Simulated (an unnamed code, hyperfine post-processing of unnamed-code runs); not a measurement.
# GdTlSe2: paramagnetic NMR shifts

How far does Gd shift the 77Se and 205Tl resonances of GdTlSe2 at 340 K?

Calculated with the unnamed code; DFT, PBEsol+U, plane-wave PAW, default files (PAW set soft_2), collinear spin, scalar-relativistic.

### Step 1. The structure

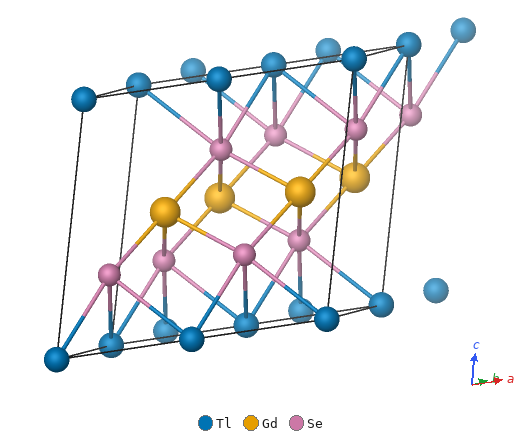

Start, viewed slightly off an axis; thallium blue, gadolinium orange, selenium pink. 1×2×1 cells are drawn. Bonds to atoms that aren't drawn are left out. Some periodic images of atoms are drawn too.

The cell is a computed entry of the Materials Project; it need not be the form that is stable at ambient conditions. The run's cell holds 8 atoms, a multiple of the primitive cell, so that one ion can be reversed against another. The atoms were relaxed beforehand at this level of theory at fixed cell, with all moments parallel.

### Step 2. The ferromagnetic state

With all Gd moments parallel, the spin density at each nucleus is that of the fully magnetised paramagnet. A Hubbard U holds the open shell closer to the ion than the plain functional does, which changes how much spin reaches the ligands.

Contents of input.yaml:

```yaml
crystal:
  lattice:
    - [-4.21555908, 7.30156252, 0.0]
    - [-4.21555909, 0.0, 0.0]
    - [-2.10777954, 1.21692709, 7.72528676]
  atoms:
    - { symbol: Tl, position: [0.0, 0.0, 0.0] }
    - { symbol: Tl, position: [0.5, 0.0, 0.0] }
    - { symbol: Gd, position: [0.25, 0.5, 0.5], spin: 7.0 }
    - { symbol: Gd, position: [0.75, 0.5, 0.5], spin: 7.0 }
    - { symbol: Se, position: [0.38233786, 0.76467572, 0.70597284] }
    - { symbol: Se, position: [0.88233786, 0.76467572, 0.70597284] }
    - { symbol: Se, position: [0.11766214, 0.23532428, 0.29402716] }
    - { symbol: Se, position: [0.61766214, 0.23532428, 0.29402716] }
magnetization:
  spin_polarized: true
kpoints:
  mp_grid: { grid: [6, 6, 6] }
scf:
  lower_state_search: "off"
  occupations: { method: fermi_dirac, width: 0.02 }
hamiltonian:
  xc: pbesol
  hubbard: [{ species: Gd, l: f, u_eff: 8 }]
output:
  efg: { contact_densities: true, quadrupole_moments_barn: { Gd: 1.27 } }
  forces: false
  write_density: true
  write_potential: true
  elf: true
  volumetric_format: npy
```

Run with:

```console
dft run input.yaml --threads 4 --pin off --max-ram 8192MiB --backend cpu --events-out ev --progress --plain --runs-dir out
```

Numbers of over 12 decimals in the logs are rounded to 6 here.

The log of the run:

```text
[a pick of lines, long numbers rounded; other set-up, energy and force rows are left out]
Functional definition: PBEsol
Crystal: 8 atoms, lattice volume = 237.786 Å³
Basis set: ecut = 420 eV, 4647 PW (Γ)
Symmetry: 8 space group operations
Magnetic group: BNS 166.97 (UNI 1327), of the structure as read, at distance tolerance 6.2e-5 Å
k-points: 68 of 216
Functional: x = pbesol(κ = 0.804, μ = 0.123457), c = pbesol(β = 0.046)
SCF iter   1: F=—  HF=-62757.149329 eV  |F-HF|=—  |Δ(HF+E_count)|=         —  Δρ=1.48e-1 (↑1.48e-1 ↓8.27e-2)  dr2=1.94e2  dr2_m=1.02e1  M=10.860 μB ∫|m|=11.418 μB  β_m=0.30  ethr=3.10e-3  ⟨swp⟩=5.9  Hψ=37991  notcnv=0  defer=16
preconditioner: auto → Kerker (q_TF=auto, 2.454 Å⁻¹)  [metal: Δε(μ)=0.000 eV  Ē_g=9.099 eV  σ=0.020 eV  W_gap=0.00  n_scr=56 (ndim 8)  ℏωp=20.1 eV  f_vac=0.009  D(μ)=62.31/eV (n_scr^D=1310)]
SCF iter   2: F=—  HF=-62758.905570 eV  |F-HF|=—  |Δ(HF+E_count)|=    1.76e0  Δρ=1.55e-1 (↑8.36e-2 ↓1.55e-1)  dr2=1.52e1  dr2_m=3.04e1  M=14.000 μB ∫|m|=15.014 μB  β_m=1.00  ethr=3.10e-3  ⟨swp⟩=5.9  Hψ=25999  notcnv=0  defer=1302
preconditioner: auto → Resta (q_TF=auto, 2.454 Å⁻¹)  ε∞=4.3  [insulator: Δε(μ)=0.244 eV  Ē_g=11.550 eV  σ=0.020 eV  W_gap=0.99  n_scr=56 (ndim 8)  ℏωp=21.0 eV  f_vac=0.005  D(μ)=0.00/eV (n_scr^D=0)  ε∞_Penn≈4.3]
SCF iter   3: F=—  HF=-62746.268373 eV  |F-HF|=—  |Δ(HF+E_count)|=    1.26e1  Δρ=3.37e-2 (↑1.18e-2 ↓3.37e-2)  dr2=4.98e0  dr2_m=4.46e-1  M=14.000 μB ∫|m|=14.805 μB  β_m=1.00  ethr=3.10e-3  ⟨swp⟩=4.9  Hψ=27712  notcnv=0  defer=1248
SCF iter   4: F=—  HF=-62749.332795 eV  |F-HF|=—  |Δ(HF+E_count)|=    3.06e0  Δρ=7.33e-3 (↑7.33e-3 ↓6.29e-3)  dr2=2.11e-1  dr2_m=4.26e-2  M=14.000 μB ∫|m|=14.564 μB  β_m=0.30  ethr=3.10e-3  ⟨swp⟩=4.0  Hψ=26956  notcnv=0  defer=1239
SCF iter   5: F=—  HF=-62751.909215 eV  |F-HF|=—  |Δ(HF+E_count)|=    2.58e0  Δρ=5.04e-3 (↑3.95e-3 ↓5.04e-3)  dr2=1.22e-1  dr2_m=8.86e-3  M=14.000 μB ∫|m|=14.559 μB  β_m=0.61  ethr=1.68e-4  ⟨swp⟩=4.3  Hψ=25315  notcnv=0  defer=1221
SCF iter   6: F=—  HF=-62754.484354 eV  |F-HF|=—  |Δ(HF+E_count)|=    2.58e0  Δρ=1.90e-3 (↑1.14e-3 ↓1.90e-3)  dr2=3.35e-2  dr2_m=5.38e-4  M=14.000 μB ∫|m|=14.514 μB  β_m=0.55  ethr=9.70e-5  ⟨swp⟩=5.3  Hψ=28123  notcnv=0  defer=1257
SCF iter   7: F=—  HF=-62754.462006 eV  |F-HF|=—  |Δ(HF+E_count)|=   2.23e-2  Δρ=1.20e-3 (↑1.20e-3 ↓8.08e-4)  dr2=3.73e-3  dr2_m=1.51e-3  M=14.000 μB ∫|m|=14.496 μB  β_m=0.77  ethr=2.66e-5  ⟨swp⟩=6.3  Hψ=27460  notcnv=0  defer=1277
SCF iter   8: F=—  HF=-62754.462615 eV  |F-HF|=—  |Δ(HF+E_count)|=   6.08e-4  Δρ=2.42e-4 (↑2.42e-4 ↓2.36e-4)  dr2=5.63e-4  dr2_m=2.94e-5  M=14.000 μB ∫|m|=14.492 μB  β_m=0.89  ethr=2.96e-6  ⟨swp⟩=3.8  Hψ=18447  notcnv=0  defer=1268
SCF iter   9: F=—  HF=-62754.462965 eV  |F-HF|=—  |Δ(HF+E_count)|=   3.51e-4  Δρ=6.39e-5 (↑6.39e-5 ↓5.87e-5)  dr2=7.53e-5  dr2_m=2.73e-7  M=14.000 μB ∫|m|=14.490 μB  β_m=0.94  ethr=4.47e-7  ⟨swp⟩=2.8  Hψ=21078  notcnv=0  defer=1267
SCF iter  10: F=—  HF=-62754.462921 eV  |F-HF|=—  |Δ(HF+E_count)|=   4.41e-5  Δρ=3.07e-5 (↑2.98e-5 ↓3.07e-5)  dr2=1.31e-5  dr2_m=6.70e-9  M=14.000 μB ∫|m|=14.490 μB  β_m=0.86  ethr=5.97e-8  ⟨swp⟩=2.0  Hψ=19973  notcnv=0  defer=1266
SCF iter  11: F=—  HF=-62754.462923 eV  |F-HF|=—  |Δ(HF+E_count)|=   1.60e-6  Δρ=8.67e-6 (↑8.06e-6 ↓8.67e-6)  dr2=1.15e-6  dr2_m=8.90e-9  M=14.000 μB ∫|m|=14.490 μB  β_m=0.82  ethr=1.04e-8  ⟨swp⟩=2.2  Hψ=19128  notcnv=0  defer=1266
SCF iter  12: F=—  HF=-62754.462923 eV  |F-HF|=—  |Δ(HF+E_count)|=   4.60e-7  Δρ=4.00e-6 (↑3.41e-6 ↓4.00e-6)  dr2=1.58e-7  dr2_m=1.67e-9  M=14.000 μB ∫|m|=14.490 μB  β_m=0.91  ethr=9.15e-10  ⟨swp⟩=2.0  Hψ=18741  notcnv=0  defer=1266
SCF iter  13: F=-62754.462923 eV  HF=-62754.462923 eV  |F-HF|=6.55e-11  |Δ(HF+E_count)|=   1.88e-7  Δρ=9.35e-7 (↑9.35e-7 ↓8.18e-7)  dr2=6.07e-9  dr2_m=7.14e-10  M=14.000 μB ∫|m|=14.490 μB  ethr=7.94e-11  ⟨swp⟩=11.3  Hψ=48400  notcnv=0
SCF 1 converged in 13 iterations: F = -62754.462923 eV  dr2 = 6.07e-9
SCF converged after 13 iterations
Magnetization: 14.0000 μB (70.0000 up, 56.0000 down)
Absolute magnetization: 14.4802 μB (∫|ρ↑−ρ↓|, with the PAW one-centre terms)
Per-site moments (μB) at R_I (Å): [(-0.00834439, 1.373266), (-0.00834439, 1.373266), (7.019762, 1.199486), (7.019762, 1.199486), (-0.042508, 1.199486), (-0.042508, 1.199486), (-0.042508, 1.199486), (-0.042508, 1.199486)]
Free energy (F): -62754.462923 eV
Fermi energy:    9.277508 eV
--- PAW observables at the nuclei: V_zz in 10²¹ V/m², potentials from the cell's mean, atoms counted from 1 ---
  atom   1  Tl V_zz =    -5.979763   η = 0.0027   by run symmetry: allowed
            electrostatic potential = -17131.460441 V   contact ρ = 15264842.730614 e/Å³   contact ρ_s (e/Å³): all electrons -2.414610, valence -2.415004
  atom   2  Tl V_zz =    -5.979763   η = 0.0027   by run symmetry: allowed
            electrostatic potential = -17131.460441 V   contact ρ = 15264842.730614 e/Å³   contact ρ_s (e/Å³): all electrons -2.414610, valence -2.415004
  atom   3  Gd V_zz =    +2.192445   η = 0.0208   by run symmetry: allowed   C_q = +67.3266 MHz
            electrostatic potential = -11772.432729 V   contact ρ = 3977473.397853 e/Å³   contact ρ_s (e/Å³): all electrons +6.101238, valence +77.749595
  atom   4  Gd V_zz =    +2.192445   η = 0.0208   by run symmetry: allowed   C_q = +67.3266 MHz
            electrostatic potential = -11772.432729 V   contact ρ = 3977473.397853 e/Å³   contact ρ_s (e/Å³): all electrons +6.101238, valence +77.749595
  atom   5  Se V_zz =    +2.469729   η = 0.0350   by run symmetry: allowed
            electrostatic potential = -4712.109343 V   contact ρ = 262392.777076 e/Å³   contact ρ_s (e/Å³): all electrons -0.327001, valence -0.266949
  atom   6  Se V_zz =    +2.469729   η = 0.0350   by run symmetry: allowed
            electrostatic potential = -4712.109343 V   contact ρ = 262392.777076 e/Å³   contact ρ_s (e/Å³): all electrons -0.327001, valence -0.266949
  atom   7  Se V_zz =    +2.469729   η = 0.0350   by run symmetry: allowed
            electrostatic potential = -4712.109343 V   contact ρ = 262392.777076 e/Å³   contact ρ_s (e/Å³): all electrons -0.327001, valence -0.266949
  atom   8  Se V_zz =    +2.469729   η = 0.0350   by run symmetry: allowed
            electrostatic potential = -4712.109343 V   contact ρ = 262392.777076 e/Å³   contact ρ_s (e/Å³): all electrons -0.327001, valence -0.266949
--- Band table (eV; the first three rows and the last of 136) ---
  k-point 0 ↑: bands = ["-38.2568", "-38.2559", "-38.2558", "-38.2558", "-38.2558", "-38.2557", "-38.2557", "-38.2556", "-38.2556", "-38.2555", "-38.2555", "-38.2554", "-38.2432", "-38.2429", "-38.2429", "-38.2429", "-38.2429", "-38.2429", "-38.2428", "-38.2427", "-36.8203", "-36.8135", "-14.2566", "-14.2164", "-14.1740", "-14.1291", "-14.0967", "-14.0965", "-4.0930", "-3.5356", "-3.4461", "-3.4027", "-2.2868", "-2.2 [...]
  k-point 1 ↑: bands = ["-38.2568", "-38.2559", "-38.2558", "-38.2558", "-38.2557", "-38.2557", "-38.2557", "-38.2556", "-38.2556", "-38.2555", "-38.2555", "-38.2554", "-38.2432", "-38.2429", "-38.2429", "-38.2429", "-38.2429", "-38.2429", "-38.2428", "-38.2427", "-36.8203", "-36.8135", "-14.2566", "-14.2164", "-14.1740", "-14.1291", "-14.0967", "-14.0965", "-4.0705", "-3.5757", "-3.4336", "-3.4000", "-2.2872", "-2.2 [...]
  k-point 2 ↑: bands = ["-38.2568", "-38.2558", "-38.2558", "-38.2558", "-38.2557", "-38.2557", "-38.2557", "-38.2556", "-38.2556", "-38.2555", "-38.2555", "-38.2554", "-38.2432", "-38.2429", "-38.2429", "-38.2429", "-38.2429", "-38.2429", "-38.2428", "-38.2427", "-36.8203", "-36.8135", "-14.2566", "-14.2164", "-14.1740", "-14.1291", "-14.0967", "-14.0965", "-4.0181", "-3.6208", "-3.5028", "-3.3425", "-2.2879", "-2.2 [...]
  k-point 67 ↓: bands = ["-38.2631", "-38.2631", "-38.2628", "-38.2628", "-38.2628", "-38.2628", "-38.2628", "-38.2628", "-38.2627", "-38.2627", "-38.2626", "-38.2626", "-38.2507", "-38.2507", "-38.2506", "-38.2506", "-38.2506", "-38.2506", "-38.2506", "-38.2506", "-33.7297", "-33.7297", "-12.0272", "-12.0272", "-11.9465", "-11.9465", "-11.9266", "-11.9266", "-3.5023", "-3.4764", "-3.4545", "-3.4238", "-2.2528", "-2. [...]
Occupation matrices written to <dir>
```

Elapsed: 77 s, on 4 threads of Arm Neoverse V1, shared host; peak memory 2.5 GiB; 4.8 min of CPU time.

The cell holds 14.00 μB on 2 Gd, so S = 3.50. The contact field is B = (2μ₀/3) μB ρ_s, 7.769 T for 1 e/Å³, and A_iso = γB/(2πS) sums over all ions. The valence part leaves out the polarisation of the shells that the files keep in the core (H has none; for Li and Na most or all inner electrons count as valence):

```tsv
site	atom	atoms in cell	links to Gd	field (T)	valence part (T)	A_iso (MHz)
Se	5	4	bonded to 3 Gd at 2.91 Å	-2.54	-2.07	-5.92
Tl	1	2	12 Gd through links of 94° (12) and 170° (6)	-18.8	-18.8	-134
```

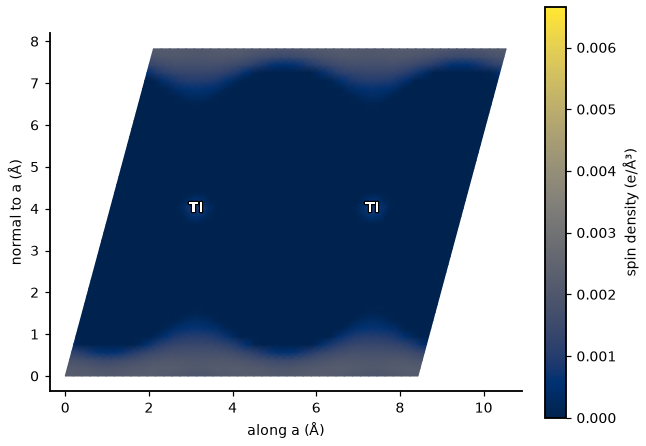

Spin density in the ac plane at fractional y = 0.000, with atoms of Tl within 0.2 Å of it. The map starts off the cell's origin, so that atoms lie inside it.

### Step 3. One ion reversed at a time

Above the ordering point the moments are not free: their couplings set the Weiss constant, which scales every shift. Reversing one ion measures these couplings, and shows at once how much of each shift that ion sends.

Changes to input.yaml since step 2:

```diff
@@ -8,3 +8,3 @@
     - { symbol: Tl, position: [0.5, 0.0, 0.0] }
-    - { symbol: Gd, position: [0.25, 0.5, 0.5], spin: 7.0 }
+    - { symbol: Gd, position: [0.25, 0.5, 0.5], spin: -7.0 }
     - { symbol: Gd, position: [0.75, 0.5, 0.5], spin: 7.0 }
@@ -27,5 +27 @@
   forces: false
-  write_density: true
-  write_potential: true
-  elf: true
-  volumetric_format: npy
```

The log of the run:

```text
[a pick of lines, long numbers rounded; other set-up, energy and force rows are left out]
[...]
atom   1  Tl V_zz =    -5.971887   η = 0.0001   by run symmetry: allowed
[...]
atom   2  Tl V_zz =    -5.971887   η = 0.0001   by run symmetry: allowed
[...]
atom   3  Gd V_zz =    +2.205335   η = 0.0072   by run symmetry: allowed   C_q = +67.7224 MHz
[...]
atom   4  Gd V_zz =    +2.205335   η = 0.0072   by run symmetry: allowed   C_q = +67.7224 MHz
[...]
atom   5  Se V_zz =    +2.475658   η = 0.0371   by run symmetry: allowed
[...]
atom   6  Se V_zz =    +2.475658   η = 0.0371   by run symmetry: allowed
[...]
atom   7  Se V_zz =    +2.475658   η = 0.0371   by run symmetry: allowed
[...]
atom   8  Se V_zz =    +2.475658   η = 0.0371   by run symmetry: allowed
[...]
Occupation matrices written to <dir>
```

Run time: 35 s. Hardware: 4 threads; peak memory 2.4 GiB; 2.3 min of CPU time.

The parallel state has -62754.4629 eV at zero smearing. Each flip reverses one ion with all its periodic images. It gives an energy and, by half the change of the contact field, the share of that set of ions in each shift at 340 K (ppm; atoms of one site can get unlike shares):

```tsv
atom reversed	energy (eV)	change (meV)	Se	Tl
Gd3	-62754.4667	-3.8	-9590 / -5470	-55600
```

In mean-field theory Θ = ΔE (S + 1) / (6 S k_B): Θ = -9 K. Couplings between an ion and its own images are missing, and in this cell images lie no farther than 1.2 times the shortest distance between magnetic ions, so couplings that may matter are lost and this Θ is not relied on. Θ = 0 is used for the shifts.

### Step 4. Cost against result

Spin transfer to the ligands hangs on how far the functional delocalises the open shell, so other levels show how much the fields depend on it.

Contact fields (T) with all moments parallel; times on 4 threads of Arm Neoverse V1, shared host. B3LYP ran on a 4×4×4 mesh, against 6×6×6 for the first row. Each level takes the cutoff that its files ask for.

```tsv
level	moment (μB)	time	Se	Tl
PBEsol +U Gd 8 eV	14.00	77 s	-2.54	-18.8
r2SCAN	14.00	3.7 min	-3.72	-16.3
LDA +U Gd 4 eV	14.00	1.9 min	-2.36	-15.8
B3LYP	14.00	6.6 min	-1.97	-13.6
```

### Step 5. Shifts at temperature

The shift is δ = B · g μB (S + 1) / (3 k_B (T − Θ)) with g = 2; at 340 K and Θ = 0 K one tesla gives 5927 ppm. The anisotropy is a sum over point dipoles on the Gd ions, scaled alike; on atoms bound to Gd, spin in their own p shell adds an anisotropy that this leaves out.

```tsv
site	nucleus	δ_iso (ppm)	reduced anisotropy (ppm)	asymmetry
Se	77Se	-15100	-928	0.00
Tl	205Tl	-111000	2510	0.00
```

The reduced anisotropy is δ_zz − δ_iso, with zz the principal value farthest from δ_iso. The flips give a small Θ, as is common among 4f⁷ ions.

205Tl MAS at 7.05 T (176.1 MHz), 62.5 kHz, 340 K; contact and dipolar shift alone, no orbital or quadrupolar part; lines under 1.5 % of the strongest are left out. NMR lines, with heights relative to the strongest:

```tsv
position (ppm)	label	intensity
-112963.7	Tl -5	5.4
-112608.7	Tl -4	27
-112253.8	Tl -3	91
-111898.8	Tl -2	100
-111543.8	Tl -1	58
-111188.9	Tl centre	22
-110833.9	Tl +1	35
-110478.9	Tl +2	41
-110124.0	Tl +3	18
-109769.0	Tl +4	40
-109414.0	Tl +5	29
-109059.1	Tl +6	19
-108704.1	Tl +7	8.0
-108349.1	Tl +8	2.9
```

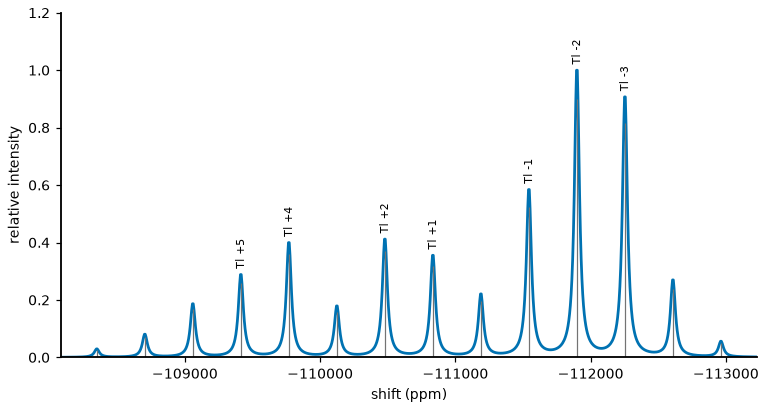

The NMR spectrum, broadened with Lorentzians of width 44 ppm; bars mark the lines.

### Step 6. Summary of results

| Item | Value |
| --- | --- |
| spin of Gd | 3.50 |
| Weiss constant, mean field (rough, not used) | -9 K |
| 77Se contact shift at 340 K, Θ = 0 K | -15100 ppm |
| 205Tl contact shift at 340 K, Θ = 0 K | -111000 ppm |

At 340 K the Gd moments shift 77Se on Se by -15100 ppm and 205Tl on Tl by -111000 ppm, scaled with a pure Curie law. No measured Weiss constant is at hand, and the one from single flips is too rough to scale with, so the shifts are given for a pure Curie law; each 30 K of Θ would move them by about 9 %. The flip reverses only 4 of the 6 nearest couplings; if all are alike and farther ones are small, Θ would be near -14 K, and at 340 K every shift would be 0.96 times the value at Θ = 0. The calculated Θ of -9 K would multiply them by 0.97. Over the levels shown that keep the moment, the field at Se runs from -3.72 T (r2SCAN) to -1.97 T (B3LYP). 2 further runs of this session (trial settings, or flips that did not finish) are not shown. All this holds only well above the ordering temperature and the strongest exchange, neither of which is computed. The orbital (chemical) shift and the pseudocontact shift from g anisotropy are not included. The contact density that the log prints at Gd itself is not to be used: it has the opposite sign to measured fields of 4f⁷ ions. Fields at its neighbours can be tens of per cent off. For anions bound to the magnetic ion the point-dipole anisotropy lacks the spin in their own p orbitals, and their lines are broad and relax fast. The dipole sum is for a spherical crystallite; bulk susceptibility, which broadens real lines, is left out.

[Logs are printed without paths, hosts, clocks, repeated set-up lines and the standing remarks that a program may print on its own settings, such as how far it seeks lower states.]

[Hosts, paths, dates, database ids (printed as entryN), source tags and the programs' standing remarks are cut or masked in the printed files.]
